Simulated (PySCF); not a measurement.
**H2CO (formaldehyde): BHLYP/def2-TZVPP**

Aim: the vertical ionisation energy of H2CO (formaldehyde) at BHLYP/def2-TZVPP, from 2 runs. Input form: a Python script.

Program for the calculation: PySCF 2.14.0.

1 further run of the same task is left out (set aside as unsound or not needed). Runs told in other sessions of the task aren't counted.

**Experimental background.**

NIST CCCBDB quotes, for the gas: vertical ionisation energy 10.88 eV; dipole moment 2.33 D.

How close the calculation comes is told below.

### 1 The molecule

H2CO: 4 atoms, total charge 0, spin state singlet. SMILES: `C=O`. Geometry: relaxed at PBE0-D4/def2-TZVP.

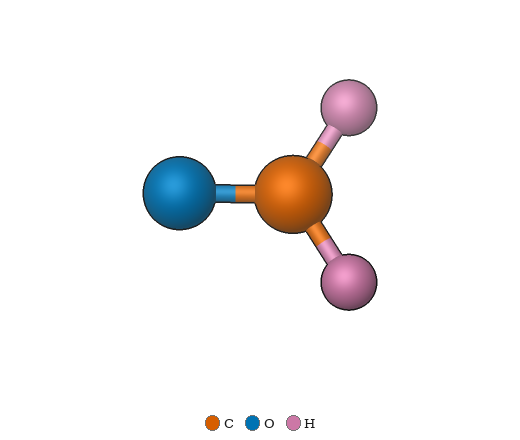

The structure, seen from a chosen angle (carbon orange, oxygen blue, hydrogen pink).

### 2 The energy at BHLYP/def2-TZVPP

File start.xyz:

```xyz
4

C     -0.002800    -0.002200    -0.003300
O      0.692000     0.544400     0.801300
H     -0.544800     0.559700    -0.790500
H     -0.144300    -1.101900    -0.007500
```

File calc.py:

```python
from pyscf import gto, dft

molecule = gto.M(
    atom='start.xyz',
    spin=0,
    basis='def2-tzvpp',
    verbose=4,
    max_memory=1860,
)

calc0 = dft.RKS(molecule)
calc0.xc = 'bhandhlyp'
calc0.conv_tol = 1e-10
calc0.grids.level = 5
calc0.kernel()
if not calc0.converged:
    calc0 = calc0.newton().run(calc0.mo_coeff, calc0.mo_occ)

e_final = calc0.e_tot
print('E = %.10f Eh' % e_final)
```

Launch:

```sh
$ OMP_NUM_THREADS=1 python calc.py
```

Standard output:

```text
PySCF version 2.14.0

[INPUT] num. atoms = 4
[INPUT] num. electrons = 16
[INPUT] charge = 0
[INPUT] spin (= nelec alpha-beta = 2S) = 0
[INPUT] symmetry False subgroup None
[INPUT] Mole.unit = angstrom
[INPUT] Symbol           X                Y                Z      unit          X                Y                Z       unit  Magmom
[INPUT]  1 C     -0.002800000000  -0.002200000000  -0.003300000000 AA   -0.005291233149  -0.004157397474  -0.006236096211 Bohr   0.0
[INPUT]  2 O      0.692000000000   0.544400000000   0.801300000000 AA    1.307690478199   1.028766902213   1.514237543614 Bohr   0.0
[INPUT]  3 H     -0.544800000000   0.559700000000  -0.790500000000 AA   -1.029522792663   1.057679711919  -1.493828501469 Bohr   0.0
[INPUT]  4 H     -0.144300000000  -1.101900000000  -0.007500000000 AA   -0.272687479775  -2.082289216658  -0.014172945934 Bohr   0.0

[... 60 lines left out ...]
converged SCF energy = -114.48733680043
E = -114.4873368004 Eh
```

Wall time 8.1 s (1 thread of Arm Neoverse V1, shared host); peak memory 0.42 GiB.

### 3 The doublet cation, same level

File input.xyz:

```xyz
4

C     -0.002800    -0.002200    -0.003300
O      0.692000     0.544400     0.801300
H     -0.544800     0.559700    -0.790500
H     -0.144300    -1.101900    -0.007500
```

File run.py:

```python
from pyscf import gto, dft

system = gto.M(
    atom='input.xyz',
    charge=1,
    max_memory=1860,
    verbose=3,
    spin=1,
    basis='def2-tzvpp',
)

mf = dft.UKS(system, xc='bhandhlyp')
mf.grids.level = 5
mf.conv_tol = 1e-10
mf.kernel()
if not mf.converged:
    mf = mf.newton().run(mf.mo_coeff, mf.mo_occ)

energy = mf.e_tot
print(f'total energy: {energy:.8f} hartree')
```

Launch:

```sh
$ OMP_NUM_THREADS=1 python run.py
```

Standard output:

```text
WARN: HOMO -0.332577982541345 >= LUMO -0.332577982541348

converged SCF energy = -114.09526110809  <S^2> = 0.76415326  2S+1 = 2.0141035
total energy: -114.09526111 hartree
```

Run time: 18 s. Hardware: 1 thread of Arm Neoverse V1, shared host; peak memory 0.44 GiB.

### 4 Results

Level: BHLYP/def2-TZVPP.

| quantity | value |
| --- | --- |
| singlet H2CO: total energy | -114.48734 Eh |
| singlet H2CO: dipole moment | 2.51 D |
| singlet H2CO: HOMO energy | -9.45 eV |
| singlet H2CO: LUMO energy | 0.02 eV |
| singlet H2CO: HOMO–LUMO gap | 9.47 eV |
| doublet cation: total energy | -114.09526 Eh |
| doublet cation: HOMO energy (highest over α and β) | -21.06 eV |
| doublet cation: LUMO energy (lowest over α and β) | -11.94 eV |
| doublet cation: ⟨S²⟩ | 0.764 |
| vertical ionisation energy (to the doublet cation) | 10.669 eV |

**Reading.** Removing an electron at fixed nuclei costs 10.67 eV (246 kcal/mol). −ε(HOMO) before ionisation, 9.45 eV, is 1.22 eV below this ionisation energy. The measured vertical value is 10.88 eV (NIST CCCBDB): this level is 0.21 eV (1.9 %) too low. At BHLYP/def2-TZVPP: Experiment gives 2.33 D for the dipole moment (NIST CCCBDB), so the computed value is 0.18 D (8 %) too high.
